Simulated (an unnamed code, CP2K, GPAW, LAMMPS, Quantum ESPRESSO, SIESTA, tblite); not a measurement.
# Running free surface of aqueous Ca2+ and SO4 2-, 6.5 mol of salt per kg of water at 360 K (189 atoms) with SIESTA

How do the settings of SIESTA change the result for free surface of aqueous Ca2+ and SO4 2-, 6.5 mol of salt per kg of water at 360 K (189 atoms)? A plane-wave run serves as the yardstick.

Main program and level: SIESTA 5.4.2; the method is named at each step.

### 1. The structure

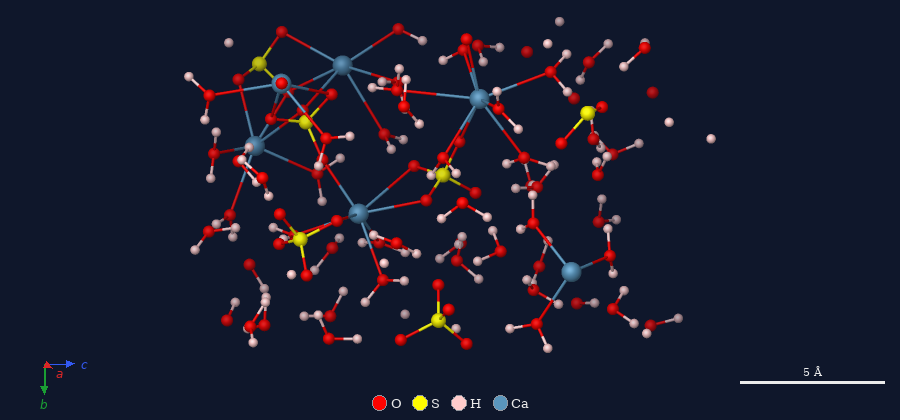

The cell as given, from the side, with the c axis across the page (oxygen red, sulfur yellow, hydrogen pink, calcium blue). Bonds to atoms that aren't drawn are left out. Some periodic images of atoms are drawn too.

The cell holds 189 atoms: 75 O, 6 S, 102 H and 6 Ca. Its edges and angles: a = 10.669 Å, b = 10.669 Å, c = 25.709 Å, α = 90.0°, β = 90.0°, γ = 90.0°. 51 H2O, 6 Ca2+, 6 SO4 2- placed at random, at 1.85 g/cm³, as a film with 12 Å of vacuum; overlaps pushed apart, then 10 ps at 400 K with divalent ions of Li, Roberts, Chakravorty and Merz (J. Chem. Theory Comput. 9, 2733 (2013)); MMFF94 bonds, angles, torsions, charges and radii (Halgren, J. Comput. Chem. 17, 490 (1996)) in harmonic and 12-6 forms; SPC/E water (Berendsen, Grigera and Straatsma, J. Phys. Chem. 91, 6269 (1987)); charges of ions scaled by 0.85. Snapshot after 20 ps at 360 K and fixed volume. Vacuum lies along c.

The yardstick, on the same geometry:

| Item | Value |
| --- | --- |
| method | Kohn-Sham DFT, PBE, SSSP efficiency 1.3.0 pseudopotentials, plane waves (Quantum ESPRESSO 7.5); sssp-pbe-1.3.0-efficiency, cutoffs 60/480 Ry, Γ point |
| r.m.s. force component | 0.9757 eV/Å |
| longest force | 7.064 eV/Å |
| gap (highest filled to lowest empty level) | 4.004 eV |
| time | 24 min on 4 MPI ranks of Arm Neoverse V1, shared host |
| CPU time | 1.6 h |

### 2. PBE, DZP, shift 0.01 Ry, mesh 500 Ry

Method: Kohn-Sham DFT, PBE, PseudoDojo 0.4.1 norm-conserving pseudopotentials (converted to PSML), numerical atomic orbitals (DZP), diagonalisation.

The .psml files are PseudoDojo norm-conserving potentials that we converted to this format, checked against plane waves on the same files for H, C, O, Si, Ge and Ca alone.

input.fdf

```
SystemLabel cell
NumberOfAtoms 189
NumberOfSpecies 4
%block ChemicalSpeciesLabel
  1 8 O
  2 16 S
  3 1 H
  4 20 Ca
%endblock ChemicalSpeciesLabel
LatticeConstant 1.0 Ang
%block LatticeVectors
  10.66860 0.00000 0.00000
  0.00000 10.66860 0.00000
  0.00000 0.00000 25.70910
%endblock LatticeVectors
PAO.BasisSize DZP
PAO.EnergyShift 0.01 Ry
XC.Functional GGA
XC.Authors PBE
MeshCutoff 500 Ry
%block kgrid_Monkhorst_Pack
  1 0 0 0.0
  0 1 0 0.0
  0 0 1 0.0
%endblock kgrid_Monkhorst_Pack
SolutionMethod diagon
OccupationFunction FD
ElectronicTemperature 580 K
SCF.Mixer.Method Pulay
SCF.Mixer.Weight 0.15
SCF.Mixer.History 8
SCF.Mix Hamiltonian
MaxSCFIterations 300
SCF.DM.Tolerance 1e-04
SCF.H.Tolerance 1.0e-3 eV
WriteForces T
Write.HirshfeldPop T
Write.VoronoiPop T
Write.DM F
Write.H F
XML.Write F
AtomicCoordinatesFormat Fractional
%block AtomicCoordinatesAndAtomicSpecies
  0.79906 0.98003 0.43675 1
  0.81117 0.91651 0.48782 2
  0.77516 0.99744 0.52861 1
  0.73518 0.80646 0.49216 1
  0.93681 0.87090 0.49408 1
  0.77744 0.76646 0.30890 1
  0.70379 0.65387 0.30459 2
  0.69182 0.59554 0.35568 1
  0.58093 0.67866 0.28308 1
  0.76386 0.56534 0.27286 1
  0.86841 0.21778 0.70883 1
  0.98474 0.22759 0.68190 2
  0.01927 0.10545 0.65797 1
  0.97980 0.32579 0.64597 1
  0.08468 0.25453 0.71841 1
  0.37764 0.44528 0.48082 1
  0.48516 0.46727 0.51381 2
  0.57712 0.54177 0.48534 1
  0.43857 0.53044 0.56144 1
  0.53939 0.35360 0.53312 1
  0.89548 0.12443 0.26736 1
  0.01706 0.13398 0.29060 2
  0.11395 0.17641 0.25602 1
  0.02250 0.22650 0.32982 1
  0.05913 0.02641 0.31888 1
  0.48367 0.27606 0.27790 1
  0.43444 0.29182 0.32912 2
  0.49541 0.19647 0.36051 1
  0.46936 0.41319 0.34947 1
  0.29989 0.26512 0.33281 1
  0.09389 0.53956 0.65899 1
  0.18668 0.52912 0.65562 3
  0.05165 0.45749 0.65222 3
  0.92547 0.20331 0.43341 1
  0.88789 0.11832 0.43850 3
  0.88321 0.26466 0.45701 3
  0.50416 0.95086 0.26764 1
  0.42278 0.96839 0.24977 3
  0.51838 0.85828 0.26908 3
  0.05988 0.72709 0.56450 1
  0.15127 0.72348 0.55599 3
  0.01583 0.78082 0.53839 3
  0.08217 0.73603 0.38670 1
  0.07036 0.80953 0.36306 3
  0.99938 0.71072 0.40161 3
  0.84943 0.65819 0.42784 1
  0.78723 0.63568 0.40028 3
  0.80484 0.69715 0.45799 3
  0.28687 0.11920 0.72622 1
  0.22029 0.18256 0.71860 3
  0.25762 0.06202 0.75455 3
  0.16451 0.07035 0.58141 1
  0.24552 0.11710 0.58393 3
  0.11600 0.08144 0.61437 3
  0.65522 0.39887 0.22295 1
  0.69422 0.46508 0.24522 3
[... 129 atom lines left out ...]
  0.67196 0.14458 0.28062 4
  0.48582 0.59020 0.39823 4
  0.15832 0.13058 0.39630 4
  0.68676 0.20125 0.55172 4
%endblock AtomicCoordinatesAndAtomicSpecies
```

The run is started by

```console
$ OMP_NUM_THREADS=1 mpirun -np 4 siesta < input.fdf > output.txt
```

Output:

```text
Version         : 5.4.2
reinit: System Name:
reinit: System Label: cell
initatom: Reading input for the pseudopotentials and atomic orbitals ----------
Species number:   1 Atomic number:    8 Label: O
Species number:   2 Atomic number:   16 Label: S
Species number:   3 Atomic number:    1 Label: H
Species number:   4 Atomic number:   20 Label: Ca
Ground state valence configuration (from tables):   2s02  2p04  3d00  4f00
Ground state valence configuration (from tables):   3s02  3p04  3d00  4f00
Ground state valence configuration (from tables):   1s01  2p00  3d00  4f00
Ground state valence configuration (from tables):   4s02  4p00  3d00  4f00
---- Processing specs for species: O
GGA--PBE XC_GGA_X_PBE--XC_GGA_C_PBE pb
---- Processing specs for species: S
GGA--PBE XC_GGA_X_PBE--XC_GGA_C_PBE pb
---- Processing specs for species: H
GGA--PBE XC_GGA_X_PBE--XC_GGA_C_PBE pb
---- Processing specs for species: Ca
GGA--PBE XC_GGA_X_PBE--XC_GGA_C_PBE pb
Semicore shell(s) with  8 electrons included in the valence for Ca
Semicore shell(s): 3s 3p
Fallback to non-perturbative polarization scheme for Ca
Please see the manual if this is not desired in principle
O pseudopotential only contains V_ls up to l=2 -- lmxkb reset.
S pseudopotential only contains V_ls up to l=2 -- lmxkb reset.
H pseudopotential only contains V_ls up to l=1 -- lmxkb reset.
Using PAO.SplitTailNorm
%block ChemicalSpeciesLabel
    1    8 O                       # Species index, atomic number, species label
    2   16 S                       # Species index, atomic number, species label
    3    1 H                       # Species index, atomic number, species label
    4   20 Ca                      # Species index, atomic number, species label
%endblock ChemicalSpeciesLabel
%block PAO.Basis                 # Define Basis set
O                     2                    # Species label, number of l-shells
 n=2   0   2                         # n, l, Nzeta
   3.532      2.299
   1.000      1.000
[... lines left out ...]
Total number of electrons:   648.000000
[... lines left out ...]
outcell: Cell angles (23,13,12) (deg):     90.0000     90.0000     90.0000
outcell: Cell volume (Ang**3)        :   2926.1847
Gamma-point calculation with multiply-connected orbital pairs
Gamma-point calculation with multiply-connected orbital pairs
Folding of H and S implicitly performed
Folding of H and S implicitly performed
new_DM -- step:     1
Initializing Density Matrix...
Attempting to read DM from file... Failed...
DM filled with atomic data:
InitMesh: MESH = 144 x 144 x 360 = 7464960
InitMesh: Mesh cutoff (required, used) =   500.000   503.515 Ry
stepf: Fermi-Dirac step function
        iscf     Eharris(eV)        E_KS(eV)     FreeEng(eV)     dDmax    Ef(eV) dHmax(eV)
   scf:    1   -43346.738302   -43420.805627   -43420.805627  1.861523 -5.691582  9.079352
   scf:    2   -43495.123992   -43460.878510   -43460.878510  0.076591 -6.132103  5.793018
   scf:    3   -43491.751879   -43485.699338   -43485.699338  0.132023 -4.246274  1.272439
[...]
scf:   10   -43486.220345   -43486.220332   -43486.220332  0.000173 -3.392366  0.001731
   scf:   11   -43486.220333   -43486.220333   -43486.220333  0.000053 -3.391527  0.000497
SCF Convergence by DM+H criterion
max |DM_out - DM_in|         :     0.0000527024
max |H_out - H_in|      (eV) :     0.0004966938
SCF cycle converged after 11 iterations
Using DM_out to compute the final energy and forces
siesta: E_KS(eV) =           -43486.2203
siesta: E_KS - E_eggbox =    -43486.2203
siesta: Atomic forces (eV/Ang):
     1    0.133984    0.158552   -0.750219
     2    1.382598    0.175551   -2.260369
     3   -1.346297    3.941039    3.868043
[...]
188   -0.189833    0.425466    0.553283
   189    0.638480    0.158453   -0.113212
----------------------------------------
   Tot   -0.005517   -0.013357    0.023788
----------------------------------------
   Max    6.409453
   Res    1.069040    sqrt( Sum f_i^2 / 3N )
----------------------------------------
   Max    6.409453    constrained
Stress tensor Voigt[x,y,z,yz,xz,xy] (kbar):      -20.75      -14.64      -16.76       -5.48        0.77        0.45
(Free)E + p*V (eV/cell)   -43454.4740
Target enthalpy (eV/cell)   -43486.2203
siesta: Program's energy decomposition (eV):
siesta: Ebs     =     -9843.179396
siesta: Eions   =     65527.765322
siesta: Ena     =     11016.023773
siesta: Ekin    =     27292.243924
siesta: Enl     =     -4892.728104
siesta: DEna    =      -119.992711
siesta: DUscf   =        44.479207
siesta: Ex      =    -10556.397786
siesta: Ec      =      -742.083313
siesta: Exc     =    -11298.481099
siesta: Eharris =    -43486.220333
siesta: Etot    =    -43486.220333
siesta: FreeEng =    -43486.220333
siesta: Final energy (eV):
siesta:  Band Struct. =   -9843.179396
siesta:       Kinetic =   27292.243924
siesta:       Hartree =  128263.815808
siesta:         Exch. =  -10556.397786
siesta:         Corr. =    -742.083313
siesta:   Exch.-corr. =  -11298.481099
siesta:  Ion-electron = -281139.948839
siesta:       Ion-ion =   93396.149872
siesta:         Total =  -43486.220333
siesta:         Fermi =      -3.391527
siesta: Stress tensor (static) (eV/Ang**3):
siesta:    -0.012948    0.000282    0.000481
siesta:     0.000282   -0.009140   -0.003423
siesta:     0.000481   -0.003423   -0.010459
siesta: Cell volume =       2926.184720 Ang**3
siesta: Pressure (static):
siesta:                Solid            Molecule  Units
siesta:           0.00011816          0.00004086  Ry/Bohr**3
siesta:           0.01084904          0.00375114  eV/Ang**3
siesta:          17.38207430          6.00999021  kBar
    Orbital volume contribution        =          49.358542 eV
    (Free)E + p_basis*V_orbitals       =      -43436.861791 eV
    (Free)Eharris+ p_basis*V_orbitals  =      -43436.861791 eV
siesta: Electric dipole (a.u.)  =   -0.000000    0.000000    0.660257
siesta: Electric dipole (Debye) =   -0.000000    0.000000    1.678205
Hirshfeld Atomic Populations:
Atom #   charge [q] valence [e]  Species
     1    -0.139956    6.139956  O
     2     0.470208    5.529792  S
     3    -0.188239    6.188239  O
     4    -0.146192    6.146192  O
[...]
7     0.457991    5.542009  S
[...]
12     0.455726    5.544274  S
[...]
32     0.059666    0.940334  H
    33     0.058026    0.941974  H
[...]
35     0.070524    0.929476  H
[...]
184     0.467932    9.532068  Ca
   185     0.514856    9.485144  Ca
   186     0.470679    9.529321  Ca
[...]
--------------------
 Total     0.000003
Voronoi Atomic Populations:
Atom #   charge [q] valence [e]  Species
[...]
22     0.562333    5.437667  S
[...]
27     0.568177    5.431823  S
[...]
178    -0.148839    6.148839  O
[...]
181    -0.171047    6.171047  O
   182     0.125133    0.874867  H
   183     0.103320    0.896680  H
[...]
188     0.375030    9.624970  Ca
   189     0.354393    9.645607  Ca
--------------------
 Total     0.000003
```

Banners, paths, timers and routine set-up lines are dropped from the logs unmarked, and long logs keep their key lines alone; longer cuts are marked.

Numbers from this run, and their distance from the reference:

```yaml
r_m_s_force_component: 1.069 eV/Å
r_m_s_difference_of_force_components: 256.2 meV/Å
longest_difference_of_force_vectors: 1102 meV/Å
force_difference_over_r_m_s_force: 26.25 %
slope_of_forces_against_the_reference_s: 1.066
correlation_of_force_components: 0.9727
spacing_of_highest_filled_and_lowest_empty_level: 4.436 eV
gap_difference: 0.4319 eV
```

This run lies far from the reference in forces at the same functional.

Length of the force difference by element (eV/Å):

```
element  atoms  mean  most
     Ca      6  0.25  0.32
      H    102  0.36  0.53
      O     75  0.49   1.1
      S      6  0.22  0.41
```

Levels nearest the highest filled one (eV from it): -0.68, -0.63, -0.60, -0.54, -0.49, -0.49, -0.43, -0.39, -0.36, -0.15, -0.11, 0.00, 4.44, 4.72, 5.23, 5.58, 5.72, 5.83, 6.01, 6.16, 6.27, 6.34, 6.37, 6.46.

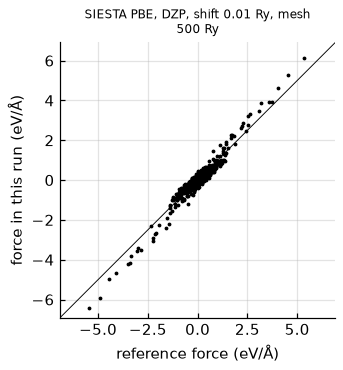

Force components against those of the reference; the line marks equality.

A closer look about O28, picked at random: 9 atoms, nearest first, numbered in the order of the input, with positions taken from that point.

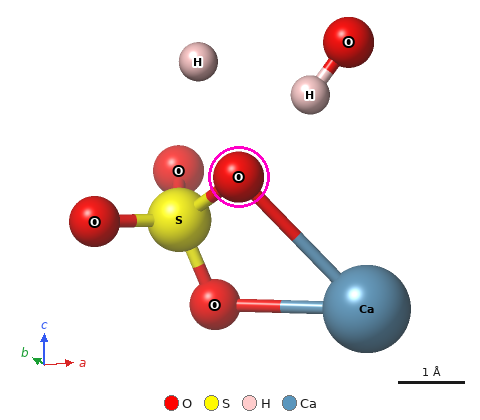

The atoms of the table, within 2.8 Å (arrows a, b, c point along x, y, z); some may hide others; the central atom is ringed.

```
 atom      x      y      z  distance (Å)  bonds  Hirshfeld charge (e)     Fx     Fy  Fz (eV/Å)
  O28   0.00   0.00   0.00          0.00      2                 -0.23   1.63  -2.91       1.92
  S27  -0.65   1.02  -0.81          1.45      4                  0.43  -0.35  -0.69       3.95
 H119   1.05  -0.31   1.28          1.69      1                  0.06   0.56   0.34       0.12
  H77  -0.75  -0.35   1.89          2.07      1                  0.11  -0.29   0.55       0.16
  O26  -0.13   0.85  -2.12          2.29      2                 -0.21   1.21  -0.48      -5.91
  O30  -2.09   0.73  -0.71          2.32      3                 -0.24  -3.07   0.47      -0.62
  O29  -0.28   2.31  -0.28          2.35      2                 -0.27  -0.03   2.76       0.40
 O118   1.68  -0.26   2.06          2.67      3                 -0.24  -0.29  -0.08       0.58
Ca186   1.88  -0.55  -2.05          2.84      9                  0.47   0.01  -0.72       0.40
```

Forces lie 26 % from the reference's.

### 3. PBE, SZ, shift 0.02 Ry, mesh 500 Ry

Method: Kohn-Sham DFT, PBE, PseudoDojo 0.4.1 norm-conserving pseudopotentials (converted to PSML), numerical atomic orbitals (SZ), diagonalisation.

input.fdf: that of step 2 with these lines changed.

```diff
@@ -15,4 +15,4 @@
 %endblock LatticeVectors
-PAO.BasisSize DZP
-PAO.EnergyShift 0.01 Ry
+PAO.BasisSize SZ
+PAO.EnergyShift 0.02 Ry
 XC.Functional GGA
```

The run is started by

```console
$ OMP_NUM_THREADS=1 siesta < input.fdf > output.txt
```

Output:

```text
Version         : 5.4.2
reinit: System Name:
reinit: System Label: cell
initatom: Reading input for the pseudopotentials and atomic orbitals ----------
Species number:   1 Atomic number:    8 Label: O
Species number:   2 Atomic number:   16 Label: S
Species number:   3 Atomic number:    1 Label: H
Species number:   4 Atomic number:   20 Label: Ca
[... lines left out ...]
SCF Convergence by DM+H criterion
[... lines left out ...]
SCF cycle converged after 12 iterations
[... lines left out ...]
   Max   18.117961
[... lines left out ...]
   Max   18.117961    constrained
Stress tensor Voigt[x,y,z,yz,xz,xy] (kbar):     -133.06     -139.45     -128.45       -0.71       -0.66       -0.81
[... lines left out ...]
siesta: FreeEng =    -43130.912084
[... lines left out ...]
siesta:         Fermi =      -0.743585
[... lines left out ...]
siesta:         133.65319219         88.13690696  kBar
[... lines left out ...]
     7     0.846383    5.153617  S
[...]
12     0.838876    5.161124  S
[...]
32     0.074848    0.925152  H
    33     0.069812    0.930188  H
[...]
35     0.082956    0.917044  H
[...]
184     0.625901    9.374099  Ca
   185     0.681227    9.318773  Ca
   186     0.627674    9.372326  Ca
[...]
--------------------
 Total     0.000005
Voronoi Atomic Populations:
Atom #   charge [q] valence [e]  Species
[...]
22     0.841987    5.158013  S
[...]
27     0.836044    5.163956  S
[...]
178    -0.247779    6.247779  O
[...]
181    -0.272699    6.272699  O
   182     0.172681    0.827319  H
   183     0.159699    0.840301  H
[...]
188     0.415229    9.584771  Ca
   189     0.397146    9.602854  Ca
--------------------
 Total     0.000005
```

Numbers from this run, and their distance from the reference:

```
r.m.s. force component                           : 4.233 eV/Å
r.m.s. difference of force components            : 3798 meV/Å
longest difference of force vectors              : 15470 meV/Å
force difference over r.m.s. force               : 389.2 %
slope of forces against the reference's          : 2.336
correlation of force components                  : 0.5384
gap (highest filled to lowest empty level) : 3.508 eV
gap difference                                   : -0.4964 eV
```

This is a coarse setting, run to see what it loses.

Against the first run (26 %), the force difference from the reference is 389 %.

### 4. VdW-DF, PBE potentials, DZP, shift 0.01 Ry, mesh 500 Ry

Method: Kohn-Sham DFT, vdW-DF, PseudoDojo 0.4.1 norm-conserving pseudopotentials (converted to PSML), numerical atomic orbitals (DZP), diagonalisation.

input.fdf: that of step 3 with these lines changed.

```diff
@@ -15,6 +15,6 @@
 %endblock LatticeVectors
-PAO.BasisSize SZ
-PAO.EnergyShift 0.02 Ry
-XC.Functional GGA
-XC.Authors PBE
+PAO.BasisSize DZP
+PAO.EnergyShift 0.01 Ry
+XC.Functional VDW
+XC.Authors DRSLL
 MeshCutoff 500 Ry
```

The run is started by

```console
$ OMP_NUM_THREADS=1 mpirun -np 4 siesta < input.fdf > output.txt
```

Output:

```text
Version         : 5.4.2
reinit: System Name:
reinit: System Label: cell
initatom: Reading input for the pseudopotentials and atomic orbitals ----------
Species number:   1 Atomic number:    8 Label: O
Species number:   2 Atomic number:   16 Label: S
Species number:   3 Atomic number:    1 Label: H
Species number:   4 Atomic number:   20 Label: Ca
Ground state valence configuration (from tables):   2s02  2p04  3d00  4f00
Ground state valence configuration (from tables):   3s02  3p04  3d00  4f00
[... lines left out ...]
SCF Convergence by DM+H criterion
[... lines left out ...]
SCF cycle converged after 11 iterations
[... lines left out ...]
   Max    6.605105
[... lines left out ...]
   Max    6.605105    constrained
Stress tensor Voigt[x,y,z,yz,xz,xy] (kbar):      -28.41      -20.61      -23.57       -5.61        0.25        0.27
[... lines left out ...]
siesta: FreeEng =    -43795.493904
[... lines left out ...]
siesta:         Fermi =      -3.802274
[... lines left out ...]
siesta:          24.19644676         10.00698498  kBar
[... lines left out ...]
    (Free)E + p_basis*V_orbitals       =      -43746.420014 eV
    (Free)Eharris+ p_basis*V_orbitals  =      -43746.420014 eV
siesta: Electric dipole (a.u.)  =   -0.000000    0.000000    0.593148
siesta: Electric dipole (Debye) =   -0.000000    0.000000    1.507632
Hirshfeld Atomic Populations:
Atom #   charge [q] valence [e]  Species
     1    -0.153594    6.153594  O
     2     0.487010    5.512990  S
     3    -0.199792    6.199792  O
     4    -0.158123    6.158123  O
[...]
7     0.474555    5.525445  S
[...]
12     0.471960    5.528040  S
[...]
32     0.061936    0.938064  H
    33     0.059675    0.940325  H
[...]
35     0.072751    0.927249  H
[...]
184     0.480778    9.519222  Ca
   185     0.523387    9.476613  Ca
   186     0.485098    9.514902  Ca
[...]
--------------------
 Total     0.000014
Voronoi Atomic Populations:
Atom #   charge [q] valence [e]  Species
[...]
22     0.585660    5.414340  S
[...]
27     0.592697    5.407303  S
[...]
178    -0.149974    6.149974  O
[...]
181    -0.170244    6.170244  O
   182     0.121067    0.878933  H
   183     0.104414    0.895586  H
[...]
188     0.392412    9.607588  Ca
   189     0.371486    9.628514  Ca
--------------------
 Total     0.000014
```

Compared with the plane-wave run:

```
r.m.s. force component                           : 1.117 eV/Å
r.m.s. difference of force components            : 256.2 meV/Å
longest difference of force vectors              : 1452 meV/Å
force difference over r.m.s. force               : 26.26 %
slope of forces against the reference's          : 1.121
correlation of force components                  : 0.9791
gap (highest filled to lowest empty level) : 4.463 eV
gap difference                                   : 0.459 eV
```

Against the first run (26 %), the force difference from the reference is 26 %; the model has changed, so this is no error of the program alone.

(Part 1 of 2 ends here.)

[Also dropped from logs without a mark: logging warnings of Python, and SIESTA's first energy breakdown and zero terms.]

[Logs are printed without paths, hosts, clocks, repeated set-up lines and the standing remarks that a program may print on its own settings, such as how far it seeks lower states.]

[Hosts, paths, dates, database ids (printed as entryN), source tags and the programs' standing remarks are cut or masked in the printed files.]

[The MMFF94 radii named for the starting cell were scaled by 0.96; in molecules described by MMFF94, hydrogen bound to N, O or S took a small fixed 12-6 site in their place.]
